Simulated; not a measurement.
# P: further runs on the relaxed cell, part 2 of 4

This session takes P and sets out to measure the bulk modulus from energies at several volumes.

DFT r2SCAN+D3(BJ), scalar-relativistic, plane waves, PAW. The steps go on from the part before.

### Step 3. Volume × 1.03

File input.yaml:

```yaml
crystal:
  lattice:
    - [1.6643209207, -5.359475352, 0.0]
    - [1.6643209207, 5.359475352, 0.0]
    - [0.0, 0.0, 4.4860734769]
  atoms:
    - { symbol: P, position: [0.9003202939, 0.0996797061, 0.0846179458] }
    - { symbol: P, position: [0.5996797061, 0.4003202939, 0.5846179458] }
    - { symbol: P, position: [0.0996797061, 0.9003202939, 0.9153820542] }
    - { symbol: P, position: [0.4003202939, 0.5996797061, 0.4153820542] }
basis:
  ecutwfc: 500
kpoints:
  mp_grid: { grid: [12, 12, 8] }
hamiltonian:
  xc: r2scan
  dispersion: d3bj
scf:
  occupations: { method: gaussian, width: 0.01 }
output:
  forces: true
  stress: true
  eigenvalues: true
relax:
  adjacent_minimum: "off"
  f_tol: 0.01
  max_steps: 30
  cell: { stress_tol: 0.1, fix: [volume] }
```

On the command line:

```bash
dft run input.yaml --threads 2 --pin off --max-ram 5120MiB --backend cpu --events-out ev --progress --plain --runs-dir out
```

Log (excerpt; [...] marks lines left out):

```text
[...]
relax step   5: F+E_penalty+E_count = -3037.30692827 eV  Δ(F+E_penalty+E_count) = -5.016e-7 eV  max|allowed force component| = 6.394e-3 eV/Å  Δτ_max = 0.0000 Å  P = -0.668 GPa  Ω = 80.031 Å³  fix = [volume]  reactions: volume -0.668 GPa  stress off target by 4.14e-2 GPa on what of the [...]
SCF converged after 4 iterations
Free energy (F): -3037.306928 eV
[...]
E sigma→0 (E₀):  -3037.306928 eV
[...]
    - [1.6494552625752903, 5.396116629306369, 2.6638730001332137e-18]
    - [-5.363052870451211e-33, 2.229757434609366e-18, 4.495767715135638]
  atoms:
    - { symbol: P, position: [0.9022644576661579, 0.09773554233384207, 0.08642058482774242] }
    - { symbol: P, position: [0.5977355423338421, 0.4022644576661579, 0.5864205848277425] }
    - { symbol: P, position: [0.09773554233384207, 0.9022644576661579, 0.9135794151722579] }
    - { symbol: P, position: [0.4022644576661579, 0.5977355423338421, 0.4135794151722576] }
```

Wall time 3 min (2 threads of Intel Xeon at 2.50GHz (Skylake/Cascade Lake), shared host); peak memory 0.94 GiB.

### Step 4. Volume × 0.94

File input.yaml:

```yaml
crystal:
  lattice:
    - [1.6289846839, -5.1689781088, 0.0]
    - [1.6289846839, 5.1689781088, 0.0]
    - [0.0, 0.0, 4.337052386]
  atoms:
    - { symbol: P, position: [0.8984518042, 0.1015481958, 0.0825654744] }
    - { symbol: P, position: [0.6015481958, 0.3984518042, 0.5825654744] }
    - { symbol: P, position: [0.1015481958, 0.8984518042, 0.9174345256] }
    - { symbol: P, position: [0.3984518042, 0.6015481958, 0.4174345256] }
basis:
  ecutwfc: 500
kpoints:
  mp_grid: { grid: [12, 12, 8] }
hamiltonian:
  xc: r2scan
  dispersion: d3bj
scf:
  occupations: { method: gaussian, width: 0.01 }
output:
  forces: true
  stress: true
  eigenvalues: true
relax:
  adjacent_minimum: "off"
  f_tol: 0.01
  max_steps: 30
  cell: { stress_tol: 0.1, fix: [volume] }
```

On the command line:

```bash
dft run input.yaml --threads 2 --pin off --max-ram 5120MiB --backend cpu --events-out ev --progress --plain --runs-dir out
```

Log (excerpt; [...] marks lines left out):

```text
[...]
relax step   5: F+E_penalty+E_count = -3037.28602808 eV  Δ(F+E_penalty+E_count) = -9.571e-7 eV  max|allowed force component| = 4.021e-3 eV/Å  Δτ_max = 0.0000 Å  P = +1.857 GPa  Ω = 73.038 Å³  fix = [volume]  reactions: volume +1.857 GPa  stress off target by 7.23e-2 GPa on what of the [...]
SCF converged after 4 iterations
Free energy (F): -3037.286028 eV
[...]
E sigma→0 (E₀):  -3037.286018 eV
[...]
    - [1.6445504274927567, 5.150965912042262, -2.735162515206153e-18]
    - [-4.745878858069208e-33, -2.2949493812862245e-18, 4.3110244998109835]
  atoms:
    - { symbol: P, position: [0.8966365461907179, 0.10336345380928214, 0.0799530543084554] }
    - { symbol: P, position: [0.6033634538092819, 0.39663654619071786, 0.5799530543084553] }
    - { symbol: P, position: [0.10336345380928214, 0.8966365461907179, 0.9200469456915448] }
    - { symbol: P, position: [0.39663654619071786, 0.6033634538092819, 0.4200469456915446] }
```

Run time: 2.8 min. Hardware: 2 threads of Intel Xeon at 2.50GHz (Skylake/Cascade Lake), shared host; peak memory 0.81 GiB.

### Step 5. Point at V/V0 = 1.06

File input.yaml:

```yaml
crystal:
  lattice:
    - [1.6653163823, -5.4480055493, 0.0]
    - [1.6653163823, 5.4480055493, 0.0]
    - [0.0, 0.0, 4.5389989029]
  atoms:
    - { symbol: P, position: [0.9022644577, 0.0977355423, 0.0864205848] }
    - { symbol: P, position: [0.5977355423, 0.4022644577, 0.5864205848] }
    - { symbol: P, position: [0.0977355423, 0.9022644577, 0.9135794152] }
    - { symbol: P, position: [0.4022644577, 0.5977355423, 0.4135794152] }
basis:
  ecutwfc: 500
kpoints:
  mp_grid: { grid: [12, 12, 8] }
hamiltonian:
  xc: r2scan
  dispersion: d3bj
scf:
  occupations: { method: gaussian, width: 0.01 }
output:
  forces: true
  stress: true
  eigenvalues: true
relax:
  adjacent_minimum: "off"
  f_tol: 0.01
  max_steps: 30
  cell: { stress_tol: 0.1, fix: [volume] }
```

On the command line:

```bash
dft run input.yaml --threads 2 --pin off --max-ram 5120MiB --backend cpu --events-out ev --progress --plain --runs-dir out
```

Log:

```text
Warning: the engine holds no damping parameters fitted to this dispersion correction and functional, so the run takes those fitted to r2scan beside the three-body term, which d3bj leaves out (hamiltonian.dispersion, under Limitations)
Warning: RAYON_NUM_THREADS=2 ignored (pool sized by the plan → 2); use --threads N
[... 9 set-up lines as earlier in the session ...]
Crystal: 4 atoms, lattice volume = 82.362 Å³
Basis set: ecut = 500 eV, 2109 PW (Γ), exchange–correlation on 180×180×144 points (64 copies of the dense FFT grid, shifted against one another)
Bands: 14, of which v1, the nominal top of the filled ones, is band 10 counted from 1 (9 counted from 0)
[... 1 set-up line as earlier in the session ...]
Space group: Cmce (ITA 64), of the structure as read, at distance tolerance 4.4e-5 Å
k-points: 215 of 1152
[... 7 set-up lines as earlier in the session ...]
SCF iter   1: F=—  HF=-3037.254540 eV  |F-HF|=—  |Δ(HF+E_count)|=         —  Δρ=4.60e-3  dr2=2.11e-2  dr2_τ=2.92e-2  ethr=1.77e-3  ⟨swp⟩=7.8  Hψ=23113  notcnv=0
preconditioner: auto → none  [insulator: Δε(μ)=0.137 eV  Ē_g=9.339 eV  σ=0.010 eV  W_gap=1.00  n_scr=12 (ndim 8)  ℏωp=18.3 eV  f_vac=0.000  D(μ)=0.00/eV (n_scr^D=0)  ε∞_Penn≈4.8]
SCF iter   2: F=—  HF=-3037.281342 eV  |F-HF|=—  |Δ(HF+E_count)|=   2.68e-2  Δρ=2.21e-3  dr2=3.34e-3  dr2_τ=1.17e-4  ethr=1.05e-4  ⟨swp⟩=3.7  Hψ=8755  notcnv=0
SCF iter   3: F=—  HF=-3037.281245 eV  |F-HF|=—  |Δ(HF+E_count)|=   9.67e-5  Δρ=1.07e-3  dr2=7.34e-4  dr2_τ=2.07e-5  ethr=1.67e-5  ⟨swp⟩=3.0  Hψ=5928  notcnv=0  defer=1
SCF iter   4: F=—  HF=-3037.281262 eV  |F-HF|=—  |Δ(HF+E_count)|=   1.66e-5  Δρ=2.46e-4  dr2=3.69e-5  dr2_τ=1.49e-6  ethr=3.67e-6  ⟨swp⟩=2.1  Hψ=5370  notcnv=0  defer=1
SCF iter   5: F=—  HF=-3037.281282 eV  |F-HF|=—  |Δ(HF+E_count)|=   2.03e-5  Δρ=4.59e-5  dr2=1.35e-6  dr2_τ=4.90e-8  ethr=1.84e-7  ⟨swp⟩=2.7  Hψ=6136  notcnv=0
SCF iter   6: F=-3037.281283 eV  HF=-3037.281283 eV  |F-HF|=1.68e-8  |Δ(HF+E_count)|=   8.65e-7  Δρ=6.43e-6  dr2=2.62e-8  dr2_τ=9.12e-10  ethr=5.00e-10  ⟨swp⟩=5.1  Hψ=18552  notcnv=0
SCF 1 converged in 6 iterations: F = -3037.281283 eV  dr2 = 2.62e-8
relax step   1: F+E_penalty+E_count = -3037.28128295 eV  Δ(F+E_penalty+E_count) = +0.000e0 eV  max|allowed force component| = 1.728e-1 eV/Å  Δτ_max = 0.0000 Å  P = -2.802 GPa  Ω = 82.362 Å³  fix = [volume]  reactions: volume -2.802 GPa  (6 SCF iters, dr2 threshold 1.00e-7 eV, accepted)
Basis set: ecut = 500 eV, 2103 PW (Γ), exchange–correlation on 180×180×144 points (64 copies of the dense FFT grid, shifted against one another)
[... 2 set-up lines as earlier in the session ...]
iter 1 solved again at ethr=6.25e-6 eV; its pass at ethr=3.10e-3 eV (dr2=1.25e-3 eV) is discarded
SCF iter   1: F=—  HF=-3037.286905 eV  |F-HF|=—  |Δ(HF+E_count)|=         —  Δρ=1.31e-3  dr2=1.26e-3  dr2_τ=1.39e-3  ethr=6.25e-6  ⟨swp⟩=2.7  Hψ=26219  notcnv=0
preconditioner: auto → none  [insulator: Δε(μ)=0.197 eV  Ē_g=9.404 eV  σ=0.010 eV  W_gap=1.00  n_scr=12 (ndim 8)  ℏωp=18.3 eV  f_vac=0.000  D(μ)=0.00/eV (n_scr^D=0)  ε∞_Penn≈4.8]
SCF iter   2: F=—  HF=-3037.290310 eV  |F-HF|=—  |Δ(HF+E_count)|=   3.40e-3  Δρ=6.56e-4  dr2=2.40e-4  dr2_τ=5.87e-6  ethr=6.25e-6  ⟨swp⟩=2.6  Hψ=6196  notcnv=0
SCF iter   3: F=—  HF=-3037.290381 eV  |F-HF|=—  |Δ(HF+E_count)|=   7.15e-5  Δρ=3.14e-4  dr2=5.59e-5  dr2_τ=1.00e-6  ethr=1.20e-6  ⟨swp⟩=2.0  Hψ=4509  notcnv=0
SCF iter   4: F=—  HF=-3037.290404 eV  |F-HF|=—  |Δ(HF+E_count)|=   2.28e-5  Δρ=6.19e-5  dr2=1.98e-6  dr2_τ=5.50e-8  ethr=2.79e-7  ⟨swp⟩=2.2  Hψ=4748  notcnv=0
SCF iter   5: F=-3037.290405 eV  HF=-3037.290405 eV  |F-HF|=3.89e-8  |Δ(HF+E_count)|=   1.43e-6  Δρ=1.25e-5  dr2=7.66e-8  dr2_τ=1.58e-9  ethr=2.00e-9  ⟨swp⟩=8.1  Hψ=18021  notcnv=0
SCF 2 converged in 5 iterations: F = -3037.290405 eV  dr2 = 7.66e-8
relax step   2: F+E_penalty+E_count = -3037.29040532 eV  Δ(F+E_penalty+E_count) = -9.122e-3 eV  max|allowed force component| = 1.453e-1 eV/Å  Δτ_max = 0.0155 Å  P = -1.775 GPa  Ω = 82.362 Å³  energy of the carried Pulay correction = +5.457e-18 eV  fix = [volume]  reactions: volume -1.775 GPa  (5 SCF iters, dr2 threshold 4.00e-7 eV, accepted)
iter 1 solved again at ethr=1.31e-6 eV; its pass at ethr=3.10e-3 eV (dr2=2.62e-4 eV) is discarded
SCF iter   1: F=—  HF=-3037.292461 eV  |F-HF|=—  |Δ(HF+E_count)|=         —  Δρ=7.20e-4  dr2=2.71e-4  dr2_τ=4.02e-4  ethr=1.31e-6  ⟨swp⟩=3.2  Hψ=26069  notcnv=0
preconditioner: auto → none  [insulator: Δε(μ)=0.224 eV  Ē_g=9.441 eV  σ=0.010 eV  W_gap=1.00  n_scr=12 (ndim 8)  ℏωp=18.3 eV  f_vac=0.000  D(μ)=0.00/eV (n_scr^D=0)  ε∞_Penn≈4.8]
SCF iter   2: F=—  HF=-3037.292914 eV  |F-HF|=—  |Δ(HF+E_count)|=   4.52e-4  Δρ=3.67e-4  dr2=5.84e-5  dr2_τ=1.36e-6  ethr=1.31e-6  ⟨swp⟩=2.0  Hψ=5782  notcnv=0
SCF iter   3: F=—  HF=-3037.292943 eV  |F-HF|=—  |Δ(HF+E_count)|=   2.90e-5  Δρ=9.52e-5  dr2=1.79e-5  dr2_τ=2.29e-7  ethr=2.92e-7  ⟨swp⟩=2.4  Hψ=5071  notcnv=0
SCF iter   4: F=—  HF=-3037.292939 eV  |F-HF|=—  |Δ(HF+E_count)|=   3.76e-6  Δρ=2.72e-5  dr2=5.58e-7  dr2_τ=1.01e-8  ethr=8.95e-8  ⟨swp⟩=2.0  Hψ=4491  notcnv=0
SCF iter   5: F=-3037.292939 eV  HF=-3037.292939 eV  |F-HF|=1.48e-8  |Δ(HF+E_count)|=   1.16e-7  Δρ=7.06e-6  dr2=2.44e-8  dr2_τ=4.90e-10  ethr=2.00e-9  ⟨swp⟩=7.7  Hψ=16948  notcnv=0
SCF 3 converged in 5 iterations: F = -3037.292939 eV  dr2 = 2.44e-8
relax step   3: F+E_penalty+E_count = -3037.29293894 eV  Δ(F+E_penalty+E_count) = -2.534e-3 eV  max|allowed force component| = 1.823e-2 eV/Å  Δτ_max = 0.0088 Å  P = -1.203 GPa  Ω = 82.362 Å³  energy of the carried Pulay correction = +2.728e-18 eV  fix = [volume]  reactions: volume -1.203 GPa  (5 SCF iters, dr2 threshold 4.00e-7 eV, accepted)
iter 1 solved again at ethr=1.62e-7 eV; its pass at ethr=3.10e-3 eV (dr2=3.24e-5 eV) is discarded
SCF iter   1: F=—  HF=-3037.293066 eV  |F-HF|=—  |Δ(HF+E_count)|=         —  Δρ=1.83e-4  dr2=2.91e-5  dr2_τ=2.07e-5  ethr=1.62e-7  ⟨swp⟩=3.1  Hψ=25096  notcnv=0
preconditioner: auto → none  [insulator: Δε(μ)=0.218 eV  Ē_g=9.441 eV  σ=0.010 eV  W_gap=1.00  n_scr=12 (ndim 8)  ℏωp=18.3 eV  f_vac=0.000  D(μ)=0.00/eV (n_scr^D=0)  ε∞_Penn≈4.8]
SCF iter   2: F=—  HF=-3037.293115 eV  |F-HF|=—  |Δ(HF+E_count)|=   4.88e-5  Δρ=8.50e-5  dr2=4.12e-6  dr2_τ=1.29e-7  ethr=1.46e-7  ⟨swp⟩=2.2  Hψ=4862  notcnv=0
SCF iter   3: F=—  HF=-3037.293116 eV  |F-HF|=—  |Δ(HF+E_count)|=   1.02e-6  Δρ=4.49e-5  dr2=1.03e-6  dr2_τ=1.67e-8  ethr=2.06e-8  ⟨swp⟩=2.1  Hψ=4522  notcnv=0
SCF iter   4: F=—  HF=-3037.293117 eV  |F-HF|=—  |Δ(HF+E_count)|=   5.07e-7  Δρ=1.16e-5  dr2=8.05e-8  dr2_τ=1.75e-9  ethr=5.13e-9  ⟨swp⟩=2.2  Hψ=4767  notcnv=0
SCF iter   5: F=-3037.293117 eV  HF=-3037.293117 eV  |F-HF|=1.83e-10  |Δ(HF+E_count)|=   4.34e-8  Δρ=1.09e-6  dr2=7.40e-10  dr2_τ=7.81e-12  ethr=1.75e-10  ⟨swp⟩=6.9  Hψ=16287  notcnv=0
SCF 4 converged in 5 iterations: F = -3037.293117 eV  dr2 = 7.40e-10
relax step   4: F+E_penalty+E_count = -3037.29311669 eV  Δ(F+E_penalty+E_count) = -1.778e-4 eV  max|allowed force component| = 5.562e-3 eV/Å  Δτ_max = 0.0018 Å  P = -1.192 GPa  Ω = 82.362 Å³  energy of the carried Pulay correction = +2.728e-18 eV  fix = [volume]  reactions: volume -1.192 GPa  (5 SCF iters, dr2 threshold 3.50e-8 eV, accepted)
[... 1 set-up line as earlier in the session ...]
iter 1 solved again at ethr=1.13e-6 eV; its pass at ethr=3.10e-3 eV (dr2=2.25e-4 eV) is discarded
SCF iter   1: F=—  HF=-3037.293107 eV  |F-HF|=—  |Δ(HF+E_count)|=         —  Δρ=7.10e-6  dr2=5.27e-9  dr2_τ=1.34e-8  ethr=1.13e-6  ⟨swp⟩=4.1  Hψ=32864  notcnv=0
eigensolver tolerance schedule: the retry pair's looser diagonalisation over-reported the residual by 42757.97 of it (diagonalisation noise at an unbounded share of the residual, at the tolerance the schedule requests for it); recorded, not acted on — ethr = c·dr2/N_el stays at c = 1.0e-1
preconditioner: auto → none  [insulator: Δε(μ)=0.219 eV  Ē_g=9.441 eV  σ=0.010 eV  W_gap=1.00  n_scr=12 (ndim 8)  ℏωp=18.3 eV  f_vac=0.000  D(μ)=0.00/eV (n_scr^D=0)  ε∞_Penn≈4.8]
SCF iter   2: F=—  HF=-3037.293116 eV  |F-HF|=—  |Δ(HF+E_count)|=   8.24e-6  Δρ=3.70e-6  dr2=1.87e-9  dr2_τ=1.63e-9  ethr=2.64e-11  ⟨swp⟩=4.9  Hψ=9056  notcnv=0
SCF iter   3: F=—  HF=-3037.293116 eV  |F-HF|=—  |Δ(HF+E_count)|=   1.21e-8  Δρ=2.01e-6  dr2=4.00e-10  dr2_τ=4.78e-10  ethr=9.36e-12  ⟨swp⟩=2.3  Hψ=4833  notcnv=0
SCF iter   4: F=-3037.293116 eV  HF=-3037.293116 eV  |F-HF|=8.73e-10  |Δ(HF+E_count)|=   4.39e-9  Δρ=8.41e-7  dr2=9.72e-11  dr2_τ=8.57e-11  ethr=1.00e-12  ⟨swp⟩=6.9  Hψ=16021  notcnv=0
SCF 5 converged in 4 iterations: F = -3037.293116 eV  dr2 = 9.72e-11
relax step   5: F+E_penalty+E_count = -3037.29311569 eV  Δ(F+E_penalty+E_count) = +1.001e-6 eV  max|allowed force component| = 5.574e-3 eV/Å  Δτ_max = 0.0000 Å  P = -1.192 GPa  Ω = 82.362 Å³  fix = [volume]  reactions: volume -1.192 GPa  stress off target by 3.29e-2 GPa on what of the cell is left free  SCF on the basis re-selected at this cell (its energy is not comparable with the rows above)  (4 SCF iters)
basis re-selected at this cell: Δ(F+E_penalty+E_count) = +1.001e-6 eV, ΔP = -0.000 GPa vs the last step (what re-selecting the basis moved, of the pressure what is left beyond the Pulay correction that the steps carried, after the strain that the cell walked since its last selection, with what the two solves' SCF thresholds leave and, on support functions, any second-order correction that the steps lacked; it is no measure of the basis error at this ecutwfc). This SCF's stress stands 3.29e-2 GPa from its target on what of the cell is left free (relax.cell.stress_tol is 1.00e-1 GPa) and its largest allowed force component is 5.57e-3 eV/Å (relax.f_tol is 1.00e-2 eV/Å): within both
SCF converged after 4 iterations
Free energy (F): -3037.293116 eV
Harris-Foulkes:  -3037.293116 eV  (|F-HF|=8.73e-10)
Internal energy: -3037.293116 eV  (E = F + TS)
E sigma→0 (E₀):  -3037.293116 eV
Fermi energy:    6.809540 eV
--- Per-component energies (eV) ---
  E_band       = -8.729869
  E_kinetic    = 279.346990
  E_local      = -340.595645  (includes V_loc(G=0)·N_el)
  E_nonlocal   = 133.187380
  E_hartree    = 99.062523
  E_xc         = -232.615146
  E_vxc        = -259.510745  (∫ρ·V_xc dr)
  E_paw        = -2303.042520  (= ΣΔE_a)
  E_vpaw       = -31.348999  (= ΣTr[D̂ρ^β])
  E_aug_tail   = 0.000002  (compensation charges beyond the density's cutoff)
  E_vtau       = 12.066131  (kinetic-family band-sum trace: ∫τ·v_τ [+ j·A + Jᵃ·Aᵃ] dr)
  E_ewald      = -671.638145
  E_disp       = -0.635187  (pairwise vdW)
  E_core_change = -0.363369  (= ΣΔE_core)
  E_smearing   = -0.000000  (= −TS)
  E_closure    = 0.000000  (closes the sum)
  Σ components = -3037.293116   (vs F -3037.293116, Δ=0.00e0)
--- Forces (eV/Å), atoms counted from 1 ---
  atom   1  P      0.00000000     0.00477436     0.00557445
  atom   2  P      0.00000000    -0.00477436     0.00557445
  atom   3  P     -0.00000000    -0.00477436    -0.00557445
  atom   4  P     -0.00000000     0.00477436    -0.00557445
  max |Σ_I F_I| component: 8.67e-19 eV/Å
--- Stress (GPa, compression-positive) ---
       -1.224011      -0.000000       0.000000
       -0.000000      -1.193376      -0.000000
        0.000000      -0.000000      -1.159327
  P = ⅓ Tr σ = -1.1922 GPa (-11.922 kbar)
--- Band table (eV; the first three rows and the last of 215) ---
  k-point 0: bands = ["-9.8504", "-6.9821", "-3.5233", "-0.3571", "1.5923", "1.6216", "2.4217", "3.8137", "3.9927", "5.4482", "7.3883", "7.9545", "8.8365", "9.6842"]
  k-point 1: bands = ["-9.7667", "-7.1196", "-3.5163", "-0.5109", "1.3374", "1.9551", "2.4834", "3.9475", "4.3444", "4.8627", "7.8614", "8.2030", "8.7122", "9.5901"]
  k-point 2: bands = ["-9.5204", "-7.5049", "-3.4029", "-1.0539", "1.2359", "2.6610", "2.8100", "3.8049", "3.8827", "5.2341", "8.1740", "8.3864", "9.2416", "9.4465"]
  k-point 214: bands = ["-8.5581", "-8.5581", "-3.0255", "-3.0255", "3.2266", "3.2266", "3.7575", "3.7575", "4.6766", "4.6766", "8.3294", "8.3294", "9.5183", "9.5183"]
--- Relaxed structure (4 steps of the walk, 4 accepted, 1 SCFs on fresh bases) ---
  F+E_penalty+E_count = -3037.29311569 eV   max|allowed force component| = 5.574e-3 eV/Å   (the final SCF, on the basis selected at the relaxed cell)
  cell:  # Å, volume = 82.3615 Å³
    - [1.6502190582289018, -5.491714844275295, 9.581457758772872e-33]
    - [1.6502190582289018, 5.491714844275295, -9.59067227339045e-33]
    - [-1.255757530054999e-35, -7.986617891149792e-33, 4.544067735043861]
  atoms:
    - { symbol: P, position: [0.9041862942584795, 0.09581370574152048, 0.08806464686863422] }
    - { symbol: P, position: [0.5958137057415205, 0.40418629425847946, 0.5880646468686342] }
    - { symbol: P, position: [0.09581370574152048, 0.9041862942584795, 0.9119353531313659] }
    - { symbol: P, position: [0.40418629425847946, 0.5958137057415205, 0.41193535313136576] }
```

Run time: 3 min. Hardware: 2 threads of Intel Xeon at 2.50GHz (Skylake/Cascade Lake), shared host; peak memory 0.95 GiB.

Relaxation path:

```
step  energy from step 1 (eV/cell)  largest force component (eV/Å)  pressure (GPa)  volume (Å³)
   1                        0.0000                          0.1728           -2.80        82.36
   2                       -0.0091                          0.1453           -1.78        82.36
   3                       -0.0117                          0.0182           -1.20        82.36
   4                       -0.0118                          0.0056           -1.19        82.36
   5                       -0.0118                          0.0056           -1.19        82.36
```

Step 1 is the start. Step 5 repeats the geometry before it on a plane-wave basis chosen anew for that cell, so its energy need not be comparable with the rows above.

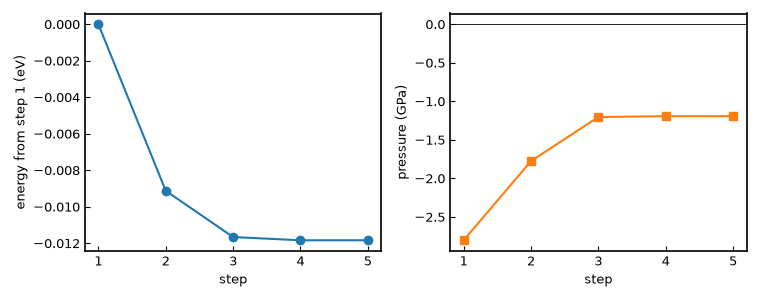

Energy and pressure along the relaxation.

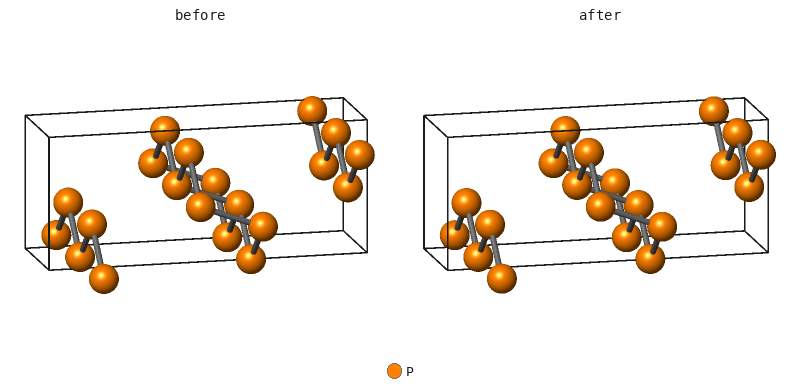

The structure before (left) and after (right) the relaxation, drawn at the same scale. The change is too small to see at this scale.

Lengths and angles in the start's conventional setting:

|  | before | after | change |
| --- | --- | --- | --- |
| a (Å) | 3.331 | 3.300 | -0.9 % |
| b (Å) | 10.896 | 10.983 | +0.8 % |
| c (Å) | 4.539 | 4.544 | +0.1 % |
| volume (Å³/atom) | 20.59 | 20.59 | 0.0 % |
| shortest distance (Å) | 2.231 | 2.211 | -0.9 % |
| space group (0.01 Å) | Cmce | Cmce | same |

The run keeps the 8 symmetry operations of the start, so it could not have lowered the symmetry.

(Part 2 of 4 ends here.)
